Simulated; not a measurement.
# The band structure of HfSi₂, by element

HfSi₂, orthorhombic, space group Cmcm (No. 63); a = 3.672 Å, b = 14.570 Å and c = 3.641 Å. Computed with PBEsol (a plane-wave cutoff of 420 eV and 10 × 10 × 10 k-points). The size of the dots shows how much of each state lies on each element, as shares of the weight projected on atoms.

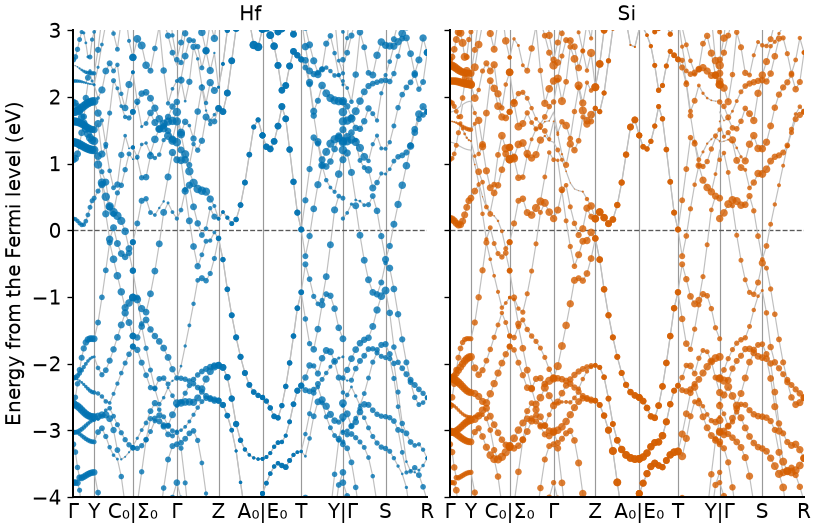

Within 0.3 eV of the Fermi level the states on these lines have 54 % of their weight on Si and 46 % on Hf. No spin–orbit coupling is included, which for Hf changes the bands noticeably.

Run time: 1.8 min on 2 threads of Arm Neoverse V1, shared host (SCF, bands and DOS, PBEsol, HfSi2, 6 atoms, k-mesh 10×10×10, cutoff 420 eV, dense mesh 16×16×16).
